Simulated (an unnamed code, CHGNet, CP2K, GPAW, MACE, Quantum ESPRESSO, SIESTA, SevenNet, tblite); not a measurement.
# SIESTA on H11C3IN2 (P2_1/c) (68 atoms): settings against a plane-wave reference

Wanted: SIESTA inputs and outputs for H11C3IN2 (P2_1/c) (68 atoms), checked against a plane-wave reference.

Calculated with SIESTA 5.4.2; the method is named at each step.

### Step 1. Set-up

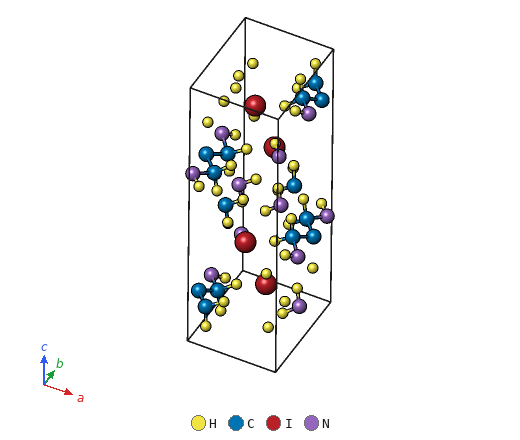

Start, viewed slightly off an axis; hydrogen yellow, carbon blue, iodine red, nitrogen purple. Bonds to atoms that aren't drawn are left out. Some periodic images of atoms are drawn too.

The cell holds 68 atoms: 44 H, 12 C, 4 I and 8 N. Cell: a = 5.015 Å, b = 10.147 Å, c = 14.500 Å, α = 90.0°, β = 103.6°, γ = 90.0°. It derives from H11C3IN2 (P2_1/c), repeated 1×1×1. H11C3IN2, space group P2_1/c, structure from the Crystallography Open Database, 1 x 1 x 1 conventional cells; positions as listed; bonds to H set to neutron lengths (C-H 1.089, N-H 1.015, O-H 0.983, B-H 1.19 Å) where the listed ones are shorter. Then every atom was moved at random, 0.03 Å r.m.s. a Cartesian component (hydrogen 0.6 of that).

The yardstick, on the same geometry:

```
method                                           : Kohn-Sham DFT, PBE, PAW, plane waves (unnamed code); cutoff 420 eV, Γ point, fermi-dirac smearing of 0.05 eV; PAW set soft_2
r.m.s. force component                           : 1.384 eV/Å
longest force                                    : 6.69 eV/Å
pressure                                         : 3.772 GPa
gap (highest filled to lowest empty level) : 4.365 eV
SCF cycles                                       : 8
time                                             : 2.3 s on 8 threads of Arm Neoverse V2, shared host
CPU time                                         : 15 s
```

### Step 2. PBE, DZP, shift 0.01 Ry, mesh 500 Ry

Method: Kohn-Sham DFT, PBE, PseudoDojo 0.4.1 norm-conserving pseudopotentials (converted to PSML), numerical atomic orbitals (DZP), diagonalisation.

The .psml files are PseudoDojo norm-conserving potentials that we converted to this format, checked against plane waves on the same files for H, C, O, Si, Ge and Ca alone.

File input.fdf:

```
SystemLabel cell
NumberOfAtoms 68
NumberOfSpecies 4
%block ChemicalSpeciesLabel
  1 1 H
  2 6 C
  3 53 I
  4 7 N
%endblock ChemicalSpeciesLabel
LatticeConstant 1.0 Ang
%block LatticeVectors
  5.01520 0.00000 0.00000
  0.00000 10.14700 0.00000
  -3.40914 0.00000 14.09395
%endblock LatticeVectors
PAO.BasisSize DZP
PAO.EnergyShift 0.01 Ry
XC.Functional GGA
XC.Authors PBE
MeshCutoff 500 Ry
%block kgrid_Monkhorst_Pack
  1 0 0 0.0
  0 1 0 0.0
  0 0 1 0.0
%endblock kgrid_Monkhorst_Pack
SolutionMethod diagon
OccupationFunction FD
ElectronicTemperature 580 K
SCF.Mixer.Method Pulay
SCF.Mixer.Weight 0.15
SCF.Mixer.History 8
SCF.Mix Hamiltonian
MaxSCFIterations 300
SCF.DM.Tolerance 1e-04
SCF.H.Tolerance 1.0e-3 eV
WriteForces T
Write.HirshfeldPop T
Write.VoronoiPop T
Write.DM F
Write.H F
XML.Write F
AtomicCoordinatesFormat Fractional
%block AtomicCoordinatesAndAtomicSpecies
  0.02333 0.93564 0.29321 1
  0.96882 0.43182 0.20868 1
  0.96547 0.06900 0.70464 1
  0.03431 0.56695 0.79378 1
  0.88328 0.00106 0.37494 1
  0.11141 0.49905 0.12382 1
  0.11216 0.99842 0.62488 1
  0.88073 0.50358 0.87904 1
  0.18952 0.91997 0.40688 1
  0.81332 0.42204 0.09306 1
  0.81664 0.07959 0.59337 1
  0.18836 0.58232 0.90937 1
  0.87260 0.36019 0.34856 1
  0.12813 0.85921 0.15083 1
  0.12013 0.64258 0.65082 1
  0.87725 0.14541 0.84890 1
  0.17401 0.43392 0.36956 1
  0.83128 0.93757 0.13090 1
  0.82928 0.56156 0.63071 1
  0.16472 0.06264 0.86713 1
  0.82315 0.54600 0.43372 1
  0.17554 0.04856 0.06582 1
  0.17266 0.45596 0.56603 1
  0.82734 0.95217 0.93379 1
  0.62881 0.56265 0.31641 1
  0.36756 0.06189 0.18317 1
  0.37510 0.44010 0.68253 1
  0.63294 0.94109 0.81657 1
  0.02127 0.68663 0.27603 1
  0.98157 0.18736 0.22615 1
  0.98468 0.31727 0.72758 1
  0.01423 0.81447 0.77477 1
  0.19529 0.67844 0.39476 1
  0.80161 0.17898 0.10387 1
  0.80704 0.32424 0.60614 1
  0.20162 0.81777 0.89438 1
  0.63385 0.80715 0.31610 1
  0.35719 0.30880 0.18267 1
  0.35359 0.19268 0.68452 1
  0.64571 0.69219 0.81662 1
  0.80524 0.79399 0.44013 1
  0.19054 0.29423 0.06084 1
  0.18911 0.20611 0.55967 1
  0.81285 0.70464 0.94018 1
  0.83602 0.55455 0.36095 2
  0.16696 0.05424 0.14115 2
  0.15931 0.44325 0.63592 2
  0.83821 0.94120 0.86171 2
  0.99745 0.67695 0.34847 2
  0.01301 0.17686 0.15097 2
  0.99337 0.31911 0.64847 2
  0.98395 0.82202 0.84619 2
  0.83986 0.80111 0.36433 2
  0.14835 0.30191 0.13368 2
  0.15866 0.19980 0.62901 2
  0.84087 0.70038 0.87046 2
[... 8 atom lines left out ...]
  0.97079 0.43282 0.33325 4
  0.02122 0.93560 0.16439 4
  0.02237 0.55785 0.66781 4
  0.97488 0.06081 0.83344 4
%endblock AtomicCoordinatesAndAtomicSpecies
```

Command:

```sh
OMP_NUM_THREADS=1 mpirun -np 2 siesta < input.fdf > output.txt
```

The log of the run:

```text
Version         : 5.4.2
reinit: System Name:
reinit: System Label: cell
initatom: Reading input for the pseudopotentials and atomic orbitals ----------
Species number:   1 Atomic number:    1 Label: H
Species number:   2 Atomic number:    6 Label: C
Species number:   3 Atomic number:   53 Label: I
Species number:   4 Atomic number:    7 Label: N
Ground state valence configuration (from tables):   1s01  2p00  3d00  4f00
Ground state valence configuration (from tables):   2s02  2p02  3d00  4f00
Ground state valence configuration (from tables):   5s02  5p05  5d00  4f00
Ground state valence configuration (from tables):   2s02  2p03  3d00  4f00
---- Processing specs for species: H
GGA--PBE XC_GGA_X_PBE--XC_GGA_C_PBE pb
---- Processing specs for species: C
GGA--PBE XC_GGA_X_PBE--XC_GGA_C_PBE pb
---- Processing specs for species: I
GGA--PBE XC_GGA_X_PBE--XC_GGA_C_PBE pb
---- Processing specs for species: N
GGA--PBE XC_GGA_X_PBE--XC_GGA_C_PBE pb
H pseudopotential only contains V_ls up to l=1 -- lmxkb reset.
C pseudopotential only contains V_ls up to l=1 -- lmxkb reset.
I pseudopotential only contains V_ls up to l=2 -- lmxkb reset.
N pseudopotential only contains V_ls up to l=1 -- lmxkb reset.
Using PAO.SplitTailNorm
%block ChemicalSpeciesLabel
    1    1 H                       # Species index, atomic number, species label
    2    6 C                       # Species index, atomic number, species label
    3   53 I                       # Species index, atomic number, species label
    4    7 N                       # Species index, atomic number, species label
%endblock ChemicalSpeciesLabel
%block PAO.Basis                 # Define Basis set
H                     1                    # Species label, number of l-shells
 n=1   0   2 P   1                   # n, l, Nzeta, Polarization, NzetaPol
   5.233      3.529
   1.000      1.000
C                     2                    # Species label, number of l-shells
 n=2   0   2                         # n, l, Nzeta
   4.484      3.048
[...]
n=2   1   2 P   1                   # n, l, Nzeta, Polarization, NzetaPol
[...]
I                     2                    # Species label, number of l-shells
 n=5   0   2                         # n, l, Nzeta
[...]
n=5   1   2 P   1                   # n, l, Nzeta, Polarization, NzetaPol
[...]
N                     2                    # Species label, number of l-shells
 n=2   0   2                         # n, l, Nzeta
[...]
n=2   1   2 P   1                   # n, l, Nzeta, Polarization, NzetaPol
   4.781      3.167
   1.000      1.000
%endblock PAO.Basis
coor:   Atomic-coordinates input format  =     Fractional
siesta: System type = bulk
initatomlists: Number of atoms, orbitals, and projectors:     68   532   452
siesta: ******************** Simulation parameters ****************************
Total number of electrons:   160.000000
Total ionic charge:   160.000000
 Kpoints in:            1 . Kpoints trimmed:            1
siesta: k-grid: Number of k-points = 1
siesta: k-points from Monkhorst-Pack grid
siesta: k-cutoff (effective) =     2.508 Ang
siesta: k-point supercell and displacements
siesta: k-grid:     1     0     0      0.000
siesta: k-grid:     0     1     0      0.000
siesta: k-grid:     0     0     1      0.000
                     ====================================
                        Single-point calculation
                     ====================================
outcell: Unit cell vectors (Ang):
        5.015200    0.000000    0.000000
        0.000000   10.147000    0.000000
       -3.409140    0.000000   14.093950
outcell: Cell vector modules (Ang)   :    5.015200   10.147000   14.500402
outcell: Cell angles (23,13,12) (deg):     90.0000    103.5979     90.0000
outcell: Cell volume (Ang**3)        :    717.2303
Gamma-point calculation with interaction between periodic images
Gamma-point calculation with interaction between periodic images
Some features might not work optimally:
Some features might not work optimally:
e.g. DM initialization from atomic data
e.g. DM initialization from atomic data
new_DM -- step:     1
Initializing Density Matrix...
Attempting to read DM from file... Failed...
DM filled with atomic data:
InitMesh: MESH = 72 x 144 x 192 = 1990656
InitMesh: Mesh cutoff (required, used) =   500.000   512.907 Ry
stepf: Fermi-Dirac step function
        iscf     Eharris(eV)        E_KS(eV)     FreeEng(eV)     dDmax    Ef(eV) dHmax(eV)
   scf:    1    -6368.778160    -6327.785056    -6327.785056  1.948365 -3.970762  6.743148
   scf:    2    -6335.674139    -6331.988696    -6331.988696  0.045176 -3.767892  4.234559
   scf:    3    -6336.627262    -6335.261869    -6335.261869  0.086899 -3.340108  0.787055
[...]
scf:   10    -6335.499924    -6335.499922    -6335.499922  0.000155 -3.150525  0.000782
   scf:   11    -6335.499923    -6335.499923    -6335.499923  0.000051 -3.150426  0.000490
SCF Convergence by DM+H criterion
max |DM_out - DM_in|         :     0.0000514772
max |H_out - H_in|      (eV) :     0.0004904619
SCF cycle converged after 11 iterations
Using DM_out to compute the final energy and forces
siesta: E_KS(eV) =            -6335.4999
siesta: E_KS - E_eggbox =     -6335.4999
siesta: Atomic forces (eV/Ang):
     1    0.797099    0.364366   -2.373398
     2   -0.918114    0.616473    2.793539
     3   -1.407134   -0.516260    4.492929
[...]
67    2.292236    0.228782    1.396709
    68   -3.470706   -0.544494   -2.282283
----------------------------------------
   Tot    0.001609    0.002150    0.000094
----------------------------------------
   Max    5.447120
   Res    1.631368    sqrt( Sum f_i^2 / 3N )
----------------------------------------
   Max    5.447120    constrained
Stress tensor Voigt[x,y,z,yz,xz,xy] (kbar):      -80.31      -25.16      -62.47        0.51       -6.97        2.34
(Free)E + p*V (eV/cell)    -6310.4391
Target enthalpy (eV/cell)    -6335.4999
siesta: Program's energy decomposition (eV):
siesta: Ebs     =     -2057.407623
siesta: Eions   =     10553.685744
siesta: Ena     =      2861.360169
siesta: Ekin    =      3931.358280
siesta: Enl     =      -189.718378
siesta: DEna    =      -166.998080
siesta: DUscf   =        16.633099
siesta: Ex      =     -2048.855970
siesta: Ec      =      -185.593297
siesta: Exc     =     -2234.449268
siesta: Eharris =     -6335.499923
siesta: Etot    =     -6335.499923
siesta: FreeEng =     -6335.499923
siesta: Final energy (eV):
siesta:  Band Struct. =   -2057.407623
siesta:       Kinetic =    3931.358280
siesta:       Hartree =    2882.127841
siesta:         Exch. =   -2048.855970
siesta:         Corr. =    -185.593297
siesta:   Exch.-corr. =   -2234.449268
siesta:  Ion-electron =   -9338.880281
siesta:       Ion-ion =   -1575.656495
siesta:         Total =   -6335.499923
siesta:         Fermi =      -3.150426
siesta: Stress tensor (static) (eV/Ang**3):
siesta:    -0.050128    0.001462   -0.004350
siesta:     0.001462   -0.015704    0.000316
siesta:    -0.004350    0.000316   -0.038992
siesta: Cell volume =        717.230325 Ang**3
siesta: Pressure (static):
siesta:                Solid            Molecule  Units
siesta:           0.00038056          0.00051362  Ry/Bohr**3
siesta:           0.03494116          0.04715842  eV/Ang**3
siesta:          55.98190655         75.55611623  kBar
    Orbital volume contribution        =          19.877864 eV
    (Free)E + p_basis*V_orbitals       =       -6315.622058 eV
    (Free)Eharris+ p_basis*V_orbitals  =       -6315.622059 eV
Hirshfeld Atomic Populations:
Atom #   charge [q] valence [e]  Species
     1     0.082350    0.917650  H
     2     0.083206    0.916794  H
     3     0.082511    0.917489  H
[...]
45     0.009116    3.990884  C
    46     0.005768    3.994232  C
    47     0.006277    3.993723  C
[...]
57    -0.312470    7.312470  I
    58    -0.311645    7.311645  I
    59    -0.318182    7.318182  I
[...]
61     0.020525    4.979475  N
    62     0.022017    4.977983  N
    63     0.012190    4.987810  N
[...]
--------------------
 Total     0.000001
Voronoi Atomic Populations:
Atom #   charge [q] valence [e]  Species
[...]
43    -0.011038    1.011038  H
    44    -0.009674    1.009674  H
[...]
55     0.061773    3.938227  C
    56     0.044115    3.955885  C
[...]
59    -0.230967    7.230967  I
    60    -0.225688    7.225688  I
[...]
67    -0.094499    5.094499  N
    68    -0.105747    5.105747  N
--------------------
 Total     0.000001
```

Banners, paths, timers and routine set-up lines are dropped from the logs unmarked, and long logs keep their key lines alone; longer cuts are marked.

Against the reference:

```
r.m.s. force component                           : 1.631 eV/Å
r.m.s. difference of force components            : 369.2 meV/Å
longest difference of force vectors              : 1174 meV/Å
force difference over r.m.s. force               : 26.69 %
slope of forces against the reference's          : 1.159
correlation of force components                  : 0.9834
gap (highest filled to lowest empty level) : 4.598 eV
gap difference                                   : 0.2327 eV
pressure                                         : 5.598 GPa
pressure difference                              : 1.827 GPa
```

This run lies far from the reference in forces at the same functional. Basis and potentials both differ; the latter hold 160 valence electrons against the reference's 200.

Length of the force difference by element (eV/Å):

```
element  atoms   mean   most
      C     12   0.54   0.79
      H     44   0.68    1.2
      I      4  0.052  0.057
      N      8   0.57   0.78
```

Levels nearest the highest filled one (eV from it): -0.79, -0.70, -0.51, -0.43, -0.40, -0.34, -0.25, -0.21, -0.08, -0.05, -0.04, 0.00, 4.60, 4.96, 5.09, 5.22, 5.24, 5.36, 5.67, 5.70, 6.02, 6.11, 6.31, 6.54.

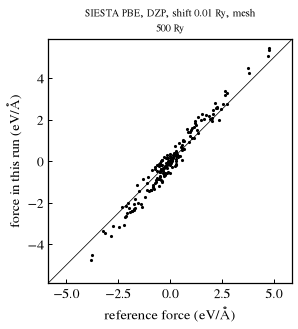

Force components against those of the reference; the line marks equality.

Local excerpt of 11 atoms (numbers count through the whole input) about N68, whose charge lies farthest from its element's mean; x, y, z are measured from there.

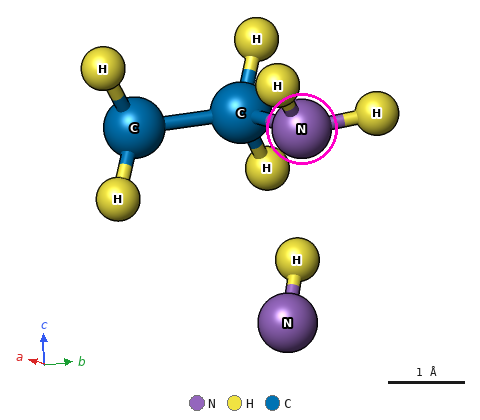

The atoms of the table, within 2.8 Å (arrows a, b, c point along x, y, z); some may hide others; the central atom is ringed.

```
atom      x      y      z  distance (Å)  bonds  Hirshfeld charge (e)     Fx     Fy  Fz (eV/Å)
 N68   0.00   0.00   0.00          0.00      3                 -0.13  -3.47  -0.54      -2.28
 H20   0.84   0.02   0.47          0.96      1                  0.06   3.38   0.32       2.01
 H16  -0.54   0.86   0.22          1.04      1                  0.05  -0.01   0.07       0.28
 C48  -0.78  -1.21   0.40          1.50      4                  0.00   1.04   2.58      -0.88
  H3   0.39   0.08  -1.82          1.86      1                  0.08  -1.41  -0.52       4.49
 H28  -1.66  -1.21  -0.24          2.07      1                  0.01  -1.36  -0.15      -0.69
 H24  -1.08  -1.10   1.41          2.09      1                  0.02  -0.73  -0.09       1.93
 C52   0.00  -2.42   0.18          2.43      4                 -0.04   1.93  -1.80       1.20
 H32   0.40  -2.50  -0.83          2.66      1                  0.01   0.15   0.04      -1.19
 H36   0.93  -2.47   0.86          2.77      1                  0.00  -0.35   0.34      -0.25
 N63   0.77   0.09  -2.71          2.82      4                  0.01   2.19   4.26      -3.37
```

Forces lie 27 % from the reference's.

### Step 3. PBE, SZ, shift 0.01 Ry, mesh 500 Ry

Method: Kohn-Sham DFT, PBE, PseudoDojo 0.4.1 norm-conserving pseudopotentials (converted to PSML), numerical atomic orbitals (SZ), diagonalisation.

input.fdf: that of step 2 with these lines changed.

```diff
@@ -15,3 +15,3 @@
 %endblock LatticeVectors
-PAO.BasisSize DZP
+PAO.BasisSize SZ
 PAO.EnergyShift 0.01 Ry
```

Command:

```sh
OMP_NUM_THREADS=1 siesta < input.fdf > output.txt
```

The log of the run:

```text
Version         : 5.4.2
reinit: System Name:
reinit: System Label: cell
initatom: Reading input for the pseudopotentials and atomic orbitals ----------
Species number:   1 Atomic number:    1 Label: H
Species number:   2 Atomic number:    6 Label: C
Species number:   3 Atomic number:   53 Label: I
Species number:   4 Atomic number:    7 Label: N
[... lines left out ...]
SCF Convergence by DM+H criterion
[... lines left out ...]
SCF cycle converged after 10 iterations
[... lines left out ...]
   Max    9.527229
[... lines left out ...]
   Max    9.527229    constrained
Stress tensor Voigt[x,y,z,yz,xz,xy] (kbar):     -243.41     -107.31     -192.56        1.70      -26.23        5.90
[... lines left out ...]
siesta: FreeEng =     -6269.781570
[... lines left out ...]
siesta:         Fermi =      -2.063960
[... lines left out ...]
siesta:         181.09342072        288.14753308  kBar
[... lines left out ...]
     2     0.087822    0.912178  H
     3     0.088713    0.911287  H
[...]
45     0.020456    3.979544  C
    46     0.019766    3.980234  C
    47     0.017758    3.982242  C
[...]
57    -0.478623    7.478623  I
    58    -0.476851    7.476851  I
    59    -0.498716    7.498716  I
[...]
61     0.029383    4.970617  N
    62     0.032003    4.967997  N
    63     0.026261    4.973739  N
[...]
--------------------
 Total    -0.000003
Voronoi Atomic Populations:
Atom #   charge [q] valence [e]  Species
[...]
43     0.008270    0.991730  H
    44     0.003660    0.996340  H
[...]
55     0.089900    3.910100  C
    56     0.076555    3.923445  C
[...]
59    -0.463886    7.463886  I
    60    -0.446814    7.446814  I
[...]
67    -0.166727    5.166727  N
    68    -0.185629    5.185629  N
--------------------
 Total    -0.000003
```

Numbers from this run, and their distance from the reference:

| Property | Result |
| --- | --- |
| r.m.s. force component | 3.203 eV/Å |
| r.m.s. difference of force components | 2247 meV/Å |
| longest difference of force vectors | 6197 meV/Å |
| force difference over r.m.s. force | 162.4 % |
| slope of forces against the reference's | 1.861 |
| correlation of force components | 0.804 |
| gap (highest filled to lowest empty level) | 4.021 eV |
| gap difference | -0.3449 eV |
| pressure | 18.11 GPa |
| pressure difference | 14.34 GPa |

This is a coarse setting, run to see what it loses.

Against the first run (27 %), the force difference from the reference is 162 %, with 140 basis functions against 532: the smaller basis costs accuracy.

[end of part 1 of 2]

[Also dropped from logs without a mark: logging warnings of Python, and SIESTA's first energy breakdown and zero terms.]

[Logs are printed without paths, hosts, clocks, repeated set-up lines and the standing remarks that a program may print on its own settings, such as how far it seeks lower states.]

[Hosts, paths, dates, database ids (printed as entryN), source tags and the programs' standing remarks are cut or masked in the printed files.]

[This study's Quantum ESPRESSO runs used version 7.5.]
